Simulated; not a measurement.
# C3H8BCl2N: one molecule under many settings

How do the results and run time of C3H8BCl2N respond when the settings are drawn wide?

Program: an electronic-structure code, Gaussian basis. Level of theory: the settings change from run to run. These are calculated values, not measurements.

## (1) The geometry

The structure was relaxed beforehand with PBE0-D4 in a triple-zeta def2 set.

SMILES `CCN(C)B(Cl)Cl`, 15 atoms, charge 0, spin multiplicity 1.

Atoms are counted from 1 here; the program's logs count them from 0.

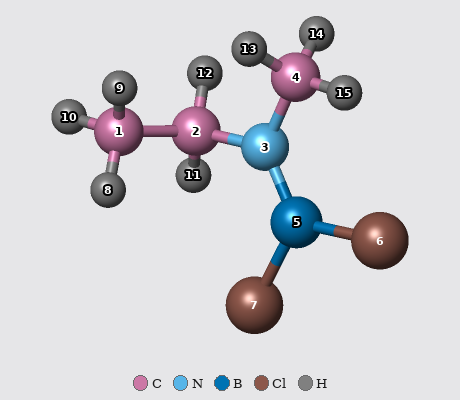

The structure; colours as in the key; atoms are numbered from 1 in the order of the file.

## (2) wPBEh/6-31G*

This run has atoms shaken by 0.08 Å.

in.yaml

```yaml
crystal:
  periodic: [false, false, false]
  atoms:
    - {symbol: C, position_ang: [-0.504123, -0.254703, 1.828879]}
    - {symbol: C, position_ang: [-0.104493, -1.117423, 0.288369]}
    - {symbol: N, position_ang: [0.317111, 0.060527, -0.455014]}
    - {symbol: C, position_ang: [-0.649231, 0.629680, -1.347802]}
    - {symbol: B, position_ang: [1.634265, 0.576435, -0.704423]}
    - {symbol: Cl, position_ang: [1.996338, 1.721943, -1.720701]}
    - {symbol: Cl, position_ang: [2.875867, -0.101598, 0.596379]}
    - {symbol: H, position_ang: [0.048158, 0.219174, 2.080547]}
    - {symbol: H, position_ang: [-1.495625, 0.300237, 1.484718]}
    - {symbol: H, position_ang: [-0.793068, -1.075672, 2.337739]}
    - {symbol: H, position_ang: [0.787447, -1.606033, 0.572096]}
    - {symbol: H, position_ang: [-0.768744, -1.615910, 0.008620]}
    - {symbol: H, position_ang: [-1.471609, 1.146740, -0.751493]}
    - {symbol: H, position_ang: [-1.191160, -0.289177, -1.929073]}
    - {symbol: H, position_ang: [-0.365001, 1.439598, -1.960620]}
basis:
  gaussian: {orbitals: "6-31G*"}
hamiltonian: {xc: {name: wPBEh}}
output: {forces: true}
```

Run with:

```
$ dft run in.yaml --threads 4 --pin off --events-out ev --progress --plain --max-ram 11315MiB
```

What it wrote, cut to the lines that bear on the results:

```text
Functional definition: wPBEh
  name "wPBEh"
  cite "Heyd, Scuseria & Ernzerhof, J. Chem. Phys. 118, 8207 (2003) doi:10.1063/1.1564060"
  cite "Krukau, Vydrov, Izmaylov & Scuseria, J. Chem. Phys. 125, 224106 (2006) doi:10.1063/1.2404663"
  cite "Heyd & Scuseria, J. Chem. Phys. 120, 7274 (2004) doi:10.1063/1.1668634"
  cite "Ernzerhof & Perdew, J. Chem. Phys. 109, 3313 (1998) doi:10.1063/1.476928"
  cite "Perdew, Burke & Ernzerhof, Phys. Rev. Lett. 77, 3865 (1996) doi:10.1103/PhysRevLett.77.3865"
  parent pbe
[...]
1298 factors; integrals over basis functions are off by at most 7.9e-4 eV
132 factors; integrals over basis functions are off by at most 2.3e-7 eV
[...]
mean field -30434.74339286 eV, -1118.4561902777 hartree, gradient 2.4e-5 eV, S^2 0.000000; 0 other end points of the search recorded, 0 dependent functions left out
[...]
reference -30434.74342187 eV, -1118.4561913437 hartree; 36, 36 occupied and 93, 93 virtual orbitals, 1298 factors
Total energy: -30434.74342187 eV, -1118.4561913437 hartree
Atom 0 at    -0.504123    -0.254703     1.828879 Å, force   -24.673424   -18.383658   -15.849754 eV/Å
Atom 1 at    -0.104493    -1.117423     0.288369 Å, force    11.406016    12.634353     8.629453 eV/Å
Atom 2 at     0.317111     0.060527    -0.455014 Å, force     1.672255     0.530973    -3.137587 eV/Å
Atom 3 at    -0.649231     0.629680    -1.347802 Å, force    -4.512924    -2.579305     0.831052 eV/Å
Atom 4 at     1.634265     0.576435    -0.704423 Å, force    -1.747349    -6.069251     6.613461 eV/Å
Atom 5 at     1.996338     1.721943    -1.720701 Å, force     2.180617     4.601065    -3.988496 eV/Å
Atom 6 at     2.875867    -0.101598     0.596379 Å, force    -0.637919     0.649434    -1.364094 eV/Å
Atom 7 at     0.048158     0.219174     2.080547 Å, force    22.728966    18.746069     9.971826 eV/Å
Atom 8 at    -1.495625     0.300237     1.484718 Å, force     2.113996    -0.856347     1.055655 eV/Å
Atom 9 at    -0.793068    -1.075672     2.337739 Å, force    -0.876633    -2.277587     2.891450 eV/Å
Atom 10 at     0.787447    -1.606033     0.572096 Å, force     0.800600    -1.174051     0.053047 eV/Å
Atom 11 at    -0.768744    -1.615910     0.008620 Å, force   -10.989485    -7.680653    -5.041799 eV/Å
Atom 12 at    -1.471609     1.146740    -0.751493 Å, force     0.457822    -0.903242    -0.330264 eV/Å
Atom 13 at    -1.191160    -0.289177    -1.929073 Å, force     1.144309     2.463641     0.806168 eV/Å
Atom 14 at    -0.365001     1.439598    -1.960620 Å, force     0.933153     0.298560    -1.140119 eV/Å
Dipole moment:    -0.632934    -0.061400    -0.236784 e Å
```

It took 3.1 s on 4 threads of Arm Neoverse V2, shared host.

Largest force 34.611 eV/Å, dipole 3.26 D.

## (3) wB97M-V/aug-cc-pVDZ

Options: density fitting with def2-universal-jkfit, finite nuclei, a point charge of 2.00 e beside it.

in.yaml

```yaml
crystal:
  periodic: [false, false, false]
  atoms:
    - {symbol: C, position_ang: [-0.626929, -0.334259, 1.697682]}
    - {symbol: C, position_ang: [-0.080251, -0.936995, 0.416376]}
    - {symbol: N, position_ang: [0.327469, 0.070252, -0.556410]}
    - {symbol: C, position_ang: [-0.763546, 0.561926, -1.371996]}
    - {symbol: B, position_ang: [1.630614, 0.535715, -0.651745]}
    - {symbol: Cl, position_ang: [2.105694, 1.768391, -1.827274]}
    - {symbol: Cl, position_ang: [2.904321, -0.081839, 0.410117]}
    - {symbol: H, position_ang: [0.144747, 0.249593, 2.203138]}
    - {symbol: H, position_ang: [-1.480541, 0.319560, 1.505618]}
    - {symbol: H, position_ang: [-0.957875, -1.123372, 2.376695]}
    - {symbol: H, position_ang: [0.774804, -1.573382, 0.642524]}
    - {symbol: H, position_ang: [-0.836441, -1.570808, -0.058510]}
    - {symbol: H, position_ang: [-1.566637, 0.959263, -0.744189]}
    - {symbol: H, position_ang: [-1.177576, -0.248516, -1.980730]}
    - {symbol: H, position_ang: [-0.419752, 1.353871, -2.031995]}
basis:
  gaussian: {orbitals: aug-cc-pVDZ, fitting: {mean_field: def2-universal-jkfit}, nuclear_model: gaussian, point_charges: [{charge: 2.00, position_ang: [5.638, -0.855, -0.064]}]}
hamiltonian: {xc: {name: wB97M-V}}
output: {forces: true}
```

Same command.

What it wrote, cut to the lines that bear on the results:

```text
Functional definition: wB97M-V
  name "wB97M-V"
  cite "Mardirossian & Head-Gordon, J. Chem. Phys. 144, 214110 (2016) doi:10.1063/1.4952647"
  cite "Becke, J. Chem. Phys. 107, 8554 (1997) doi:10.1063/1.475007"
  cite "Vydrov & Van Voorhis, J. Chem. Phys. 133, 244103 (2010) doi:10.1063/1.3521275"
  # Of w^i u^j: cxij and so on, Table III.
[...]
  gx(w, u) = 1 - cx + cx01*u + cx10*w
  gss(w, u) = css00 + css04*u^4 + css10*w + css20*w^2 + css43*w^4*u^3
  gos(w, u) = cos00 + cos10*w + (cos20 + cos21*u)*w^2 + (cos60 + cos61*u)*w^6
[...]
      + integral(e_c_pw_mod_opposite_spin*gos(b97_w_opposite, b97_u_opposite)) + vv10(b, c)
777 factors; integrals over basis functions are off by at most 2.3e-1 eV
777 factors; integrals over basis functions are off by at most 2.5e-4 eV
[...]
Atom 5 at     2.105694     1.768391    -1.827274 Å, force     0.159183    -0.556932     0.492206 eV/Å
Atom 6 at     2.904321    -0.081839     0.410117 Å, force     2.984046    -2.080190     0.063006 eV/Å
Atom 7 at     0.144747     0.249593     2.203138 Å, force     0.250777     0.111589     0.054876 eV/Å
Atom 8 at    -1.480541     0.319560     1.505618 Å, force    -0.093500     0.064432    -0.071247 eV/Å
Atom 9 at    -0.957875    -1.123372     2.376695 Å, force     0.050788    -0.192494    -0.052926 eV/Å
Atom 10 at     0.774804    -1.573382     0.642524 Å, force     0.331281    -0.080312     0.142892 eV/Å
Atom 11 at    -0.836441    -1.570808    -0.058510 Å, force    -0.100215     0.077321    -0.061628 eV/Å
Atom 12 at    -1.566637     0.959263    -0.744189 Å, force    -0.156562    -0.062124     0.185954 eV/Å
Atom 13 at    -1.177576    -0.248516    -1.980730 Å, force    -0.008997    -0.354879     0.050761 eV/Å
Atom 14 at    -0.419752     1.353871    -2.031995 Å, force     0.040345     0.123266    -0.069944 eV/Å
Dipole moment:    -4.406690     0.482406    -0.288740 e Å
```

Wall time 24 s (4 threads of Arm Neoverse V2, shared host); peak memory 1 GiB.

Largest force 3.638 eV/Å, dipole 21.34 D.

## (4) RPA/x2c-TZVPPall

Options: coordinates scaled by 1.05, high accuracy, the search for lower states set to light.

in.yaml

```yaml
crystal:
  periodic: [false, false, false]
  atoms:
    - {symbol: C, position_ang: [-0.658276, -0.350972, 1.782567]}
    - {symbol: C, position_ang: [-0.084264, -0.983845, 0.437195]}
    - {symbol: N, position_ang: [0.343842, 0.073765, -0.584231]}
    - {symbol: C, position_ang: [-0.801723, 0.590022, -1.440596]}
    - {symbol: B, position_ang: [1.712144, 0.562500, -0.684333]}
    - {symbol: Cl, position_ang: [2.210979, 1.856811, -1.918638]}
    - {symbol: Cl, position_ang: [3.049537, -0.085930, 0.430623]}
    - {symbol: H, position_ang: [0.151985, 0.262073, 2.313295]}
    - {symbol: H, position_ang: [-1.554569, 0.335538, 1.580899]}
    - {symbol: H, position_ang: [-1.005769, -1.179540, 2.495530]}
    - {symbol: H, position_ang: [0.813545, -1.652051, 0.674650]}
    - {symbol: H, position_ang: [-0.878263, -1.649348, -0.061435]}
    - {symbol: H, position_ang: [-1.644969, 1.007226, -0.781398]}
    - {symbol: H, position_ang: [-1.236455, -0.260941, -2.079767]}
    - {symbol: H, position_ang: [-0.440740, 1.421564, -2.133595]}
basis:
  gaussian: {orbitals: x2c-TZVPPall}
hamiltonian: {xc: {name: HF}}
correlation: {method: rpa}
accuracy: high
scf: {lower_state_search: light}
```

The command is unchanged.

What it wrote:

```text
Functional definition: HF
  name "HF"
  cite "Fock, Z. Phys. 61, 126 (1930) doi:10.1007/BF01340294"
  parent pbe
  exchange = exact_x
  correlation = 0
6249 factors; integrals over basis functions are off by at most 4.4e-8 eV
mean field evaluation 1: about -30458.4437 eV, gradient 3.6e1 eV
mean field evaluation 2: about -30458.7435 eV, gradient 3.6e1 eV
mean field evaluation 4: about -30462.5678 eV, gradient 5.3e0 eV
mean field evaluation 8: about -30462.6581 eV, gradient 3.4e-1 eV
mean field evaluation 16: about -30462.6587 eV, gradient 2.0e-8 eV
mean field -30462.65865809 eV, -1119.4820573531 hartree, gradient 1.7e-8 eV, S^2 0.000000; 0 other end points of the search recorded, 0 dependent functions left out
15 core orbitals not correlated: weight in the atoms' cores, before any rotation towards them, 1.000 or more for the frozen orbitals, at most 0.000 for the correlated occupied ones
reference -30462.65865809 eV, -1119.4820573531 hartree; 21, 21 occupied and 315, 315 virtual orbitals, 6249 factors
Total energy: -30502.15705171 eV, -1120.9335965458 hartree
Relativity: scalar
```

Run time: 86 s. Hardware: 4 threads of Arm Neoverse V2, shared host; peak memory 4.7 GiB.

## (5) r2SCAN0/aug-pcseg-2

This run has D3(BJ) with three-body dispersion.

in.yaml

```yaml
crystal:
  periodic: [false, false, false]
  atoms:
    - {symbol: C, position_ang: [-0.626929, -0.334259, 1.697682]}
    - {symbol: C, position_ang: [-0.080251, -0.936995, 0.416376]}
    - {symbol: N, position_ang: [0.327469, 0.070252, -0.556410]}
    - {symbol: C, position_ang: [-0.763546, 0.561926, -1.371996]}
    - {symbol: B, position_ang: [1.630614, 0.535715, -0.651745]}
    - {symbol: Cl, position_ang: [2.105694, 1.768391, -1.827274]}
    - {symbol: Cl, position_ang: [2.904321, -0.081839, 0.410117]}
    - {symbol: H, position_ang: [0.144747, 0.249593, 2.203138]}
    - {symbol: H, position_ang: [-1.480541, 0.319560, 1.505618]}
    - {symbol: H, position_ang: [-0.957875, -1.123372, 2.376695]}
    - {symbol: H, position_ang: [0.774804, -1.573382, 0.642524]}
    - {symbol: H, position_ang: [-0.836441, -1.570808, -0.058510]}
    - {symbol: H, position_ang: [-1.566637, 0.959263, -0.744189]}
    - {symbol: H, position_ang: [-1.177576, -0.248516, -1.980730]}
    - {symbol: H, position_ang: [-0.419752, 1.353871, -2.031995]}
basis:
  gaussian: {orbitals: aug-pcseg-2}
hamiltonian: {xc: {name: r2SCAN0}, dispersion: d3bjatm}
output: {forces: true}
```

Launched as before.

What it wrote, cut to the lines that bear on the results:

```text
Functional definition: r2SCAN0
  name "r2SCAN0"
  cite "Bursch, Neugebauer, Ehlert & Grimme, J. Chem. Phys. 156, 134105 (2022) doi:10.1063/5.0086040"
  cite "Furness, Kaplan, Ning, Perdew & Sun, J. Phys. Chem. Lett. 11, 8208 (2020) doi:10.1021/acs.jpclett.0c02405"
  cite "Furness, Kaplan, Ning, Perdew & Sun, J. Phys. Chem. Lett. 11, 9248 (2020) doi:10.1021/acs.jpclett.0c03077"
  parent r2scan
[...]
2166 factors; their error is unknown
[...]
mean field -30454.25989472 eV, -1119.1734084921 hartree, gradient 1.4e-5 eV, S^2 0.000000; 0 other end points of the search recorded, 0 dependent functions left out
[...]
reference -30454.25991823 eV, -1119.1734093562 hartree; 36, 36 occupied and 478, 478 virtual orbitals, 2166 factors
Total energy: -30454.40149901 eV, -1119.1786123538 hartree
Atom 0 at    -0.626929    -0.334259     1.697682 Å, force    -0.049279     0.055525     0.102667 eV/Å
[...]
Atom 5 at     2.105694     1.768391    -1.827274 Å, force    -0.010584    -0.038049     0.035777 eV/Å
Atom 6 at     2.904321    -0.081839     0.410117 Å, force    -0.038874     0.019779    -0.029730 eV/Å
Atom 7 at     0.144747     0.249593     2.203138 Å, force    -0.135441    -0.103961    -0.098183 eV/Å
Atom 8 at    -1.480541     0.319560     1.505618 Å, force     0.162277    -0.120290     0.027007 eV/Å
Atom 9 at    -0.957875    -1.123372     2.376695 Å, force     0.063630     0.141358    -0.127035 eV/Å
Atom 10 at     0.774804    -1.573382     0.642524 Å, force    -0.165564     0.123500    -0.042940 eV/Å
Atom 11 at    -0.836441    -1.570808    -0.058510 Å, force     0.135437     0.125147     0.079779 eV/Å
Atom 12 at    -1.566637     0.959263    -0.744189 Å, force     0.155739    -0.081439    -0.108901 eV/Å
Atom 13 at    -1.177576    -0.248516    -1.980730 Å, force     0.083332     0.144412     0.120507 eV/Å
Atom 14 at    -0.419752     1.353871    -2.031995 Å, force    -0.070794    -0.158263     0.132986 eV/Å
Dipole moment:    -0.624854    -0.218456     0.084716 e Å
```

Wall time 40 s (4 threads of Arm Neoverse V2, shared host); peak memory 3.7 GiB.

Largest force 0.219 eV/Å, dipole 3.21 D.

[end of part 1 of 2]
